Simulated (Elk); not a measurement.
# Electronic structure of magnetic GdNi

Wanted: the exchange-split electronic structure of GdNi.

Method: PBE with U = 6.00 eV on Gd f; all-electron APW+lo, Dirac cores, scalar-relativistic bands, in Elk 11.2.3 (patched build).

### 1. Starting point

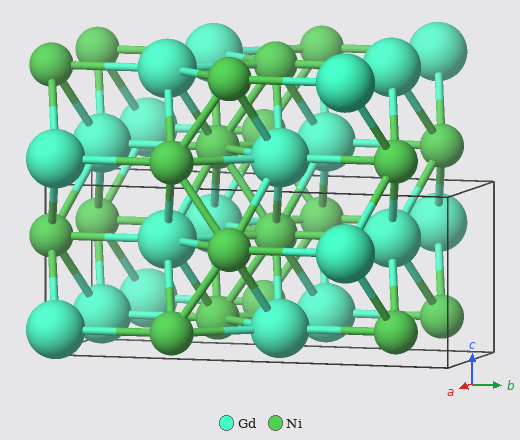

The starting structure, seen slightly off an axis (gadolinium teal, nickel green). 2×1×2 cells are drawn. This picture shows the conventional cell, with its axes. Some periodic images of atoms are drawn too.

### 2. Ground-state run

Bands and densities of states are read from a converged potential, so the magnetic state comes first.

This is the lowest of the starts that converged (ferro ++++).

The last three numbers of an atom's line are a seed field in its sphere. It points against the wanted moment and shrinks by the factor reducebf each loop.

elk.in reads:

```
tasks
  0
  33
  73

xctype
  20

rgkmax
  7.0

nempty
  8

swidth
  0.001837

reducebf
  0.6

epsengy
  1e-05

maxscl
  100

lmaxi
  3

spinpol
  .true.

sppath
  './'

avec
  3.56969264942 -9.79350564087 0.00000000000
  3.56969264942 9.79350564087 0.00000000000
  0.00000000000 0.00000000000 7.97653397205

atoms
  2
  'Gd.in'
  2
  0.8600000000 0.1400000000 0.2500000000   0.000000 0.000000 -0.500000
  0.1400000000 0.8600000000 0.7500000000   0.000000 0.000000 -0.500000
  'Ni.in'
  2
  0.5720000000 0.4280000000 0.2500000000   0.000000 0.000000 -0.100000
  0.4280000000 0.5720000000 0.7500000000   0.000000 0.000000 -0.100000

ngridk
  10 10 10

dft+u
  1 1
  1 3 0.220496 0.000000

plot3d
  0 0 0
  1 0 0
  0 1 0
  0 0 1
  28 28 22
```

Run with:

```sh
$ OMP_NUM_THREADS=8 elk
```

Numbers of over 12 decimals in the logs are rounded to 6 here.

Log:

```text
Warning(init1): few empty states an atom for a second variation :    8.000000000
 they are its basis, with spin, DFT+U, afieldc (12 by default), in Hartree-Fock and RDMFT; 30 and more for pressures
Warning(gndstate): core states of species 2 leak from the muffin-tin :   0.2793982944E-03
Warning(gndstate): forces or DFT+U at lmaxo under 8 : 6
  [figures from our tests cut]: type lmaxo 8 and lmaxapw 10

--- INFO.OUT ---
┌─────────────────────────┐
│ Elk code version 11.2.3 │
└─────────────────────────┘

All units are atomic (Hartree, Bohr, etc.)

┌─────────────────────────────────────────────────┐
│ Ground-state run starting from atomic densities │
└─────────────────────────────────────────────────┘

Lattice vectors :
   3.569692649      -9.793505641       0.000000000
   3.569692649       9.793505641       0.000000000
   0.000000000       0.000000000       7.976533972

Species : 1 (Gd)
 parameters loaded from : Gd.in
 name : gadolinium
 nuclear charge    :   -64.00000000
 electronic charge :    64.00000000
 atomic mass :    286649.2145
 muffin-tin radius :    2.800000000
 number of radial points in muffin-tin :   1393
 inner part over the whole radius :   0.9992705866E-02
 number on inner part of muffin-tin    :    998
 approximate nuclear radius :   0.9600684756E-04
 number of mesh points to nuclear radius :    511
 atomic positions (lattice), magnetic fields (Cartesian) :
  1 :   0.36000000  0.14000000  0.25000000    0.00000000  0.00000000 -0.50000000
  2 :  -0.36000000 -0.14000000 -0.25000000    0.00000000  0.00000000 -0.50000000

Species : 2 (Ni)
 parameters loaded from : Ni.in
 name : nickel
 nuclear charge    :   -28.00000000
 electronic charge :    28.00000000
 atomic mass :    106991.5231
 muffin-tin radius :    2.400000000
 number of radial points in muffin-tin :    993
 inner part over the whole radius :   0.9944305101E-02
 number on inner part of muffin-tin    :    701
 approximate nuclear radius :   0.7325707712E-04
 number of mesh points to nuclear radius :    335
 atomic positions (lattice), magnetic fields (Cartesian) :
  1 :   0.07200000  0.42800000  0.25000000    0.00000000  0.00000000 -0.10000000
  2 :  -0.07200000 -0.42800000 -0.25000000    0.00000000  0.00000000 -0.10000000

Total number of atoms per unit cell :    4
Total muffin-tin volume :    299.7163167
 ratio of muffin-tin to unit cell volume :   0.5373993901

Spin treatment :
 spin-polarised
 global magnetic field (Cartesian) :    0.000000000       0.000000000       0.000000000
 collinear magnetisation in z-direction

Number of Bravais lattice symmetries :    8
Number of crystal symmetries         :    8
Crystal has inversion symmetry
Real symmetric eigensolver will be used

k-point grid :     10    10    10
k-point offset :    0.000000000       0.000000000       0.000000000
k-point set is reduced with full crystal symmetry group
Total number of k-points :      186

Muffin-tin radius times maximum |G+k| :    7.000000000
 using average radius
Maximum |G+k| for APW functions       :    2.692307692
Maximum (1/2)|G+k|²                   :    3.624260355
Maximum |G| for potential and density :    12.00000000
Constant for pseudocharge density :    8
 order of it for each species :   15  15
 order of it for pair densities of each species (exact exchange by exxq0 0: 15) :   11   8
Radial integration step length :    1

G-vector grid sizes :     40    40    32
Number of G-vectors :    16295

Maximum angular momentum used for
 APW functions            :    8
 outer part of muffin-tin :    6
 inner part of muffin-tin :    3

Number of empty states         :     32
Total number of valence states :    134
Total number of core states    :    116

Third-order local-orbitals added for an l without core states : T
Total number of local-orbitals :    112

Exchange-correlation functional :     20     0     0
 Perdew-Burke-Ernzerhof, Phys. Rev. Lett. 77, 3865 (1996)
 gradient requirement :    1
 generalised gradient approximation (GGA)

DFT+U calculation
 fully localised limit (FLL)
 see Phys. Rev. B 52, R5467 (1995)
 species : 1 (Gd), l = 3, U =   0.22049600, J =   0.00000000

Smearing type :    3
 Fermi-Dirac
Smearing width :   0.1837000000E-02
Effective electronic temperature (K) :    580.0787206

Mixing type :    3
 Broyden mixing, J. Phys. A: Math. Gen. 17, L317 (1984)

Kohn-Sham potential initialised from atomic data

┌──────────────────────────────┐
│ Self-consistent loop started │
└──────────────────────────────┘

┌─────────────────┐
│ Loop number : 1 │
└─────────────────┘

Energies :
 Fermi                       :     0.145138
 sum of occupied eigenvalues :     -15659.913880992
 electron kinetic            :      27700.620076884
 core electron kinetic       :      26951.656847291
 Coulomb                     :     -52674.525983196
 Coulomb potential           :     -42509.537205035
 nuclear-nuclear             :     -2549.2371197467
 electron-nuclear            :     -57802.235325625
 Hartree                     :      7676.9464621754
 Madelung                    :     -31419.757380679
 xc potential                :     -849.79962977937
 xc effective B-field        :     -1.331941
 external B-field            :      0.000000
 exchange                    :     -619.21655108360
 correlation                 :     -9.959299
 DFT+U                       :      1.514599
 electron entropic           :    -0.69777316133086E-03
 total energy                :     -25601.567855541
 (external B-field energy excluded from total)

Density of states at Fermi energy :    62.56193638
 (states/Hartree/unit cell)

Estimated indirect band gap :   0.2177343809E-03
 from k-point 86 to k-point 6
Estimated direct band gap   :   0.2944913075E-02
 at k-point 105

Charges :
 core                        :    116.0000000
 valence                     :    68.00000000
 interstitial                :    4.611438618
 muffin-tins (core leakage)
  species : 1 (Gd)
   atom 1                    :    61.69177228     (  0.1006509263E-04)
   atom 2                    :    61.69177228     (  0.1006509263E-04)
  species : 2 (Ni)
   atom 1                    :    28.00250841     (  0.2691284763E-03)
   atom 2                    :    28.00250841     (  0.2691284763E-03)
 total in muffin-tins        :    179.3885614
 total calculated charge     :    183.9981154
 total charge                :    184.0000000
 error                       :   0.1884568299E-02

Moments :
 interstitial                :   0.1510116986
 muffin-tins
  species : 1 (Gd)
   atom 1                    :    6.941466170
   atom 2                    :    6.941466170
  species : 2 (Ni)
   atom 1                    :   0.4502679217
   atom 2                    :   0.4502679217
 total in muffin-tins        :    14.78346818
 total moment                :    14.93447988

[... earlier loops left out ...]

┌──────────────────┐
│ Loop number : 23 │
└──────────────────┘

Energies :
 Fermi                       :     0.263173
 sum of occupied eigenvalues :     -15644.302304658
 electron kinetic            :      27691.216302305
 core electron kinetic       :      26952.835285107
 Coulomb                     :     -52667.578017515
 Coulomb potential           :     -42515.719968212
 nuclear-nuclear             :     -2549.2371197467
 electron-nuclear            :     -57782.390764326
 Hartree                     :      7664.0498665576
 Madelung                    :     -31409.718033409
 xc potential                :     -818.41245847580
 xc effective B-field        :     -1.386180
 external B-field            :      0.000000
 exchange                    :     -618.00215380549
 correlation                 :     -9.951887
 DFT+U                       :      1.530404
 electron entropic           :    -0.89450891304401E-03
 total energy                :     -25602.786245844
 (external B-field energy excluded from total)

Density of states at Fermi energy :    80.18906476
 (states/Hartree/unit cell)

Estimated indirect band gap :   0.2395998825E-03
 from k-point 8 to k-point 103
Estimated direct band gap   :   0.2030398032E-02
 at k-point 134

Charges :
 core                        :    116.0000000
 valence                     :    68.00000000
 interstitial                :    5.244566827
 muffin-tins (core leakage)
  species : 1 (Gd)
   atom 1                    :    62.08633637     (  0.9673523799E-05)
   atom 2                    :    62.08633637     (  0.9673523799E-05)
  species : 2 (Ni)
   atom 1                    :    27.29138022     (  0.2793982944E-03)
   atom 2                    :    27.29138022     (  0.2793982944E-03)
 total in muffin-tins        :    178.7554332
 total calculated charge     :    183.9981961
 total charge                :    184.0000000
 error                       :   0.1803943404E-02

Moments :
 interstitial                :   0.5758276805
 muffin-tins
  species : 1 (Gd)
   atom 1                    :    7.229362521
   atom 2                    :    7.229362521
  species : 2 (Ni)
   atom 1                    :  -0.1150421937
   atom 2                    :  -0.1150421937
 total in muffin-tins        :    14.22864065
 total moment                :    14.80446834

┌──────────────────────────────┐
│ Self-consistent loop stopped │
└──────────────────────────────┘

Warning : core states of species 2 leak from the muffin-tin :   0.2793982944E-03

Warning : forces or DFT+U at lmaxo under 8 : 6

Wrote STATE.OUT
```

Wall time 15 min (8 threads of Arm Neoverse V2, shared host); peak memory 1.2 GiB.

Spin moment in the muffin-tin sphere by atom:

```tsv
atom	spin moment in the muffin-tin sphere (μB)
Gd1	7.23
Gd2	7.23
Ni3	-0.12
Ni4	-0.12
```

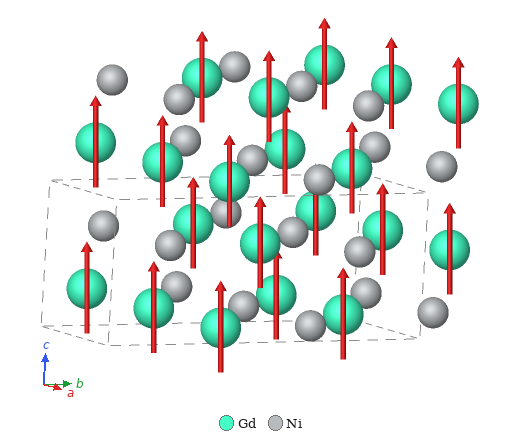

Spin moment in the muffin-tin sphere as arrows, the longest 7.23 μB. Up and down stand for the sign. Arrows give size and sign along the axis of quantisation, drawn up and down the page. 2×1×2 conventional cells are drawn. Some periodic images of atoms are drawn too.

This step gave:

```yaml
density_of_states_at_the_fermi_level: 2.947 states/eV/cell
moment_between_the_spheres: 0.5758 μB
magnetization: 14.80 μB
final_state: ferromagnetic
```

The moments seeded on 2 Ni atoms fell under 0.15 μB.

### 3. Bands and density of states

The potential is kept. Point names follow a standard table for this cell's lattice and can differ from other conventions. The density of states is interpolated from the levels on the mesh (so its value at the Fermi level can differ from the smeared one of the ground-state run), and the bands are solved anew along a path of special points.

elk.in reads:

```
tasks
  10
  20
  15

xctype
  20

rgkmax
  7.0

nempty
  8

swidth
  0.001837

reducebf
  0.6

epsengy
  1e-05

maxscl
  100

lmaxi
  3

spinpol
  .true.

sppath
  './'

avec
  3.56969264942 -9.79350564087 0.00000000000
  3.56969264942 9.79350564087 0.00000000000
  0.00000000000 0.00000000000 7.97653397205

atoms
  2
  'Gd.in'
  2
  0.8600000000 0.1400000000 0.2500000000   0.000000 0.000000 -0.000500
  0.1400000000 0.8600000000 0.7500000000   0.000000 0.000000 -0.000500
  'Ni.in'
  2
  0.5720000000 0.4280000000 0.2500000000   0.000000 0.000000 -0.000100
  0.4280000000 0.5720000000 0.7500000000   0.000000 0.000000 -0.000100

ngridk
  10 10 10

dft+u
  1 1
  1 3 0.220496 0.000000

wplot
  300 60 1
  -0.35000 0.25000

plot1d
  7 84
  0.00000000 0.00000000 0.00000000
  -0.50000000 0.50000000 0.00000000
  -0.28321432 0.71678568 0.00000000
  0.28321432 0.28321432 0.00000000
  0.00000000 0.00000000 0.00000000
  0.00000000 0.00000000 0.50000000
  0.28321432 0.28321432 0.50000000
```

Run with:

```sh
$ OMP_NUM_THREADS=8 elk
```

Log:

```text
┌─────────────────────────────────┐
│ Elk code version 11.2.3 started │
└─────────────────────────────────┘

Info(readinput): the functional depends on the density's gradient
 muffin-tin radial points multiplied by    2.00000
 (not where nrmtscf is given)

┌───────────────────┐
│ Current task : 10 │
└───────────────────┘

Info(findsymcrys): atomic basis shift (lattice) :
  0.5000000000       0.000000000       0.000000000
See GEOMETRY.OUT for new atomic positions

Info(writedos):
 Total density of states written to TDOS.OUT

 Partial density of states written to PDOS_Sss_Aaaaa.OUT
 for all species and atoms

 Spin-quantisation axis :    0.000000000       0.000000000       1.000000000

 Eigenvalues of a random matrix symmetrised with the site
 symmetries in the Yₗₘ basis written to ELMIREP.OUT for all
 species and atoms. Degenerate eigenvalues correspond to
 irreducible representations of each site symmetry group

 Interstitial density of states written to IDOS.OUT

 Fermi energy is at zero in plots

 DOS units are states/Hartree/unit cell

┌───────────────────┐
│ Current task : 20 │
└───────────────────┘

Info(bandstr):
 Band structure plot written to BAND.OUT

 Fermi energy is at zero in plot

 Vertex location lines written to BANDLINES.OUT

┌───────────────────┐
│ Current task : 15 │
└───────────────────┘

Warning(init1): few empty states an atom for a second variation :    8.000000000
 they are its basis, with spin, DFT+U, afieldc (12 by default), in Hartree-Fock and RDMFT; 30 and more for pressures

Info(writelsj):
 muffin-tin L, S and J expectation values written to LSJ.OUT

┌──────────────────┐
│ Elk code stopped │
└──────────────────┘
```

It took 2.8 min on 8 threads; peak memory 1.3 GiB; 12 min of CPU time.

The electronic bands at the labelled points (eV, zero at the Fermi level; # counts the bands kept):

```tsv
point	up #27	up #28	up #29	up #30	down #12	down #13	down #14	down #15
Γ	0.76	0.78	0.88	1.73	-1.17	1.22	1.38	1.67
Y	0.21	0.76	0.81	1.91	-1.24	0.78	1.31	1.41
C0	-0.72	-0.66	-0.01	0.90	-0.94	-0.48	0.08	0.49
Σ0	-0.72	-0.66	-0.01	0.90	-0.94	-0.48	0.08	0.49
Γ	0.76	0.78	0.88	1.73	-1.17	1.22	1.38	1.67
Z	0.20	0.20	0.81	0.81	-1.10	0.71	0.71	1.58
A0	-0.41	-0.41	0.63	0.63	-1.02	0.09	0.09	1.35
```

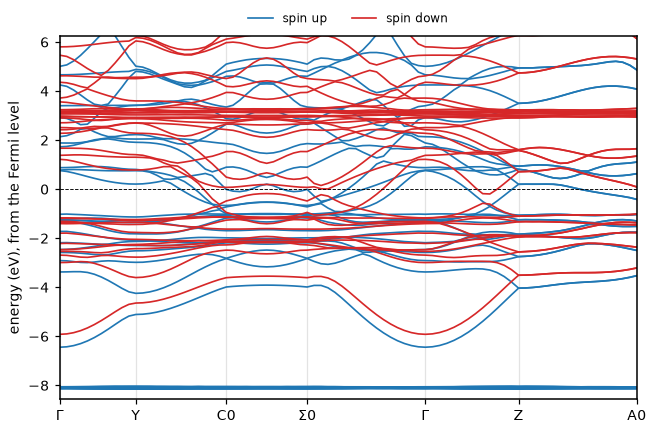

Electronic bands along the path; the two colours are the two spins.

The density of states has structure finer than the step of the table below, so its rows give means over 1 eV, whole bins alone (the curve runs from -9.52 to 6.75 eV). Peaks (eV: height): up -8.1: 85.7; down -2.3: 8.00, 3.2: 36.7; Gd1 f up -8.1: 42.5; Gd1 f down 3.2: 17.7; Ni3 d up -2.0: 2.42, -1.1: 3.64.

The density of states by energy, zero at the Fermi level; means over each step; values in states/eV/cell:

```tsv
energy (eV)	up	down	Gd1 f up	Gd1 f down	Ni3 d up	Ni3 d down
-9	0	0	0	0	0	0
-8	14.0	0	6.95	0	0.00395	0
-7	0	0	0	0	0	0
-6	0.105	0.0231	1.4e-4	0	1.8e-4	4.3e-5
-5	0.323	0.210	3.2e-4	1.2e-4	0.00272	0.00146
-4	0.688	0.586	9.4e-4	5.6e-4	0.0277	0.0248
-3	1.93	1.47	0.00319	0.00284	0.375	0.309
-2	5.03	5.76	0.0102	0.0142	1.84	2.24
-1	4.37	4.00	0.00769	0.0112	1.68	1.61
0	1.88	1.29	0.00465	0.0111	0.278	0.148
1	2.37	1.90	0.00683	0.0408	0.265	0.122
2	1.24	2.30	0.00495	0.176	0.123	0.145
3	1.03	13.9	0.00476	6.37	0.0640	0.0925
4	1.75	1.14	0.00606	0.192	0.0787	0.0393
5	1.41	1.90	0.00512	0.0595	0.0393	0.0658
6	0.748	1.35	0.00645	0.0187	0.0133	0.0315
```

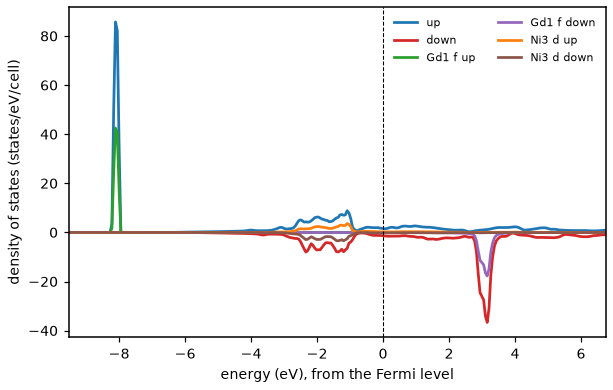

Density of states against energy. Down spins are drawn negative.

### 4. Outcome

```yaml
state: ferromagnetic
largest_moment: 7.23 μB
```

What this shows: Right at the Fermi level (the table gives means over its steps) the density of states is 1.5 states/eV a cell for spin up and 1.4 for spin down. Within the window shown, the centres of the Gd1 f states of the two spins lie 11 eV apart, a rough measure of the splitting of the spins, to which the U adds. The state is the lowest of the starts that converged. These are Kohn–Sham levels without spin–orbit coupling. The f shell is half filled, so the spin-only picture is fair.

[Logs and program files are shortened in this print: banners, set-up blocks, solver, clock and traceback lines can be left out without a mark of their own.]

[Logs are printed without paths, hosts, clocks, repeated set-up lines and the standing remarks that a program may print on its own settings, such as how far it seeks lower states.]

[Hosts, paths, dates, database ids (printed as entryN), source tags and the programs' standing remarks are cut or masked in the printed files.]

[Where a cell is said to come from a database of computed structures, the database is the Materials Project.]
